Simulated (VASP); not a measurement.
# SnO₂: infrared lines

SnO₂, tetragonal, space group P4₂/mnm (No. 136), a = 4.773 Å and c = 3.216 Å. Zone-centre modes computed with PBEsol in VASP, at the computed lattice constants. Each line is drawn with a width of 12 cm⁻¹, chosen for the plot; the lines are those of transverse modes, and the longitudinal ones of polar modes lie higher.

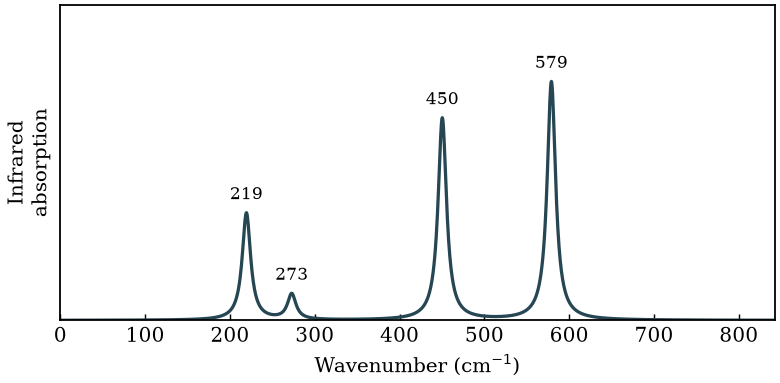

The primitive cell has six atoms, so there are 15 optical modes at the zone centre; they fall on 11 frequencies. In the infrared spectrum the mode at 579.0 cm⁻¹ is the strongest.

| frequency (cm⁻¹) | modes | infrared (strongest = 100) |
| --- | --- | --- |
| 101.0 | 1 | 0 |
| 144.3 | 1 | 0 |
| 219.4 | 2 | 45 |
| 272.8 | 2 | 11 |
| 341.8 | 1 | 0 |
| 450.4 | 1 | 85 |
| 455.4 | 2 | 0 |
| 547.3 | 1 | 0 |
| 579.0 | 2 | 100 |
| 608.8 | 1 | 0 |
| 734.1 | 1 | 0 |

Measured cost: 5.4 min on 4 MPI ranks of AMD EPYC 9R45 (Zen 5), shared host (VASP, DFPT phonons and dielectric response, PBEsol, SnO2, 6 atoms, k-mesh 6×6×6, cutoff 520 eV).
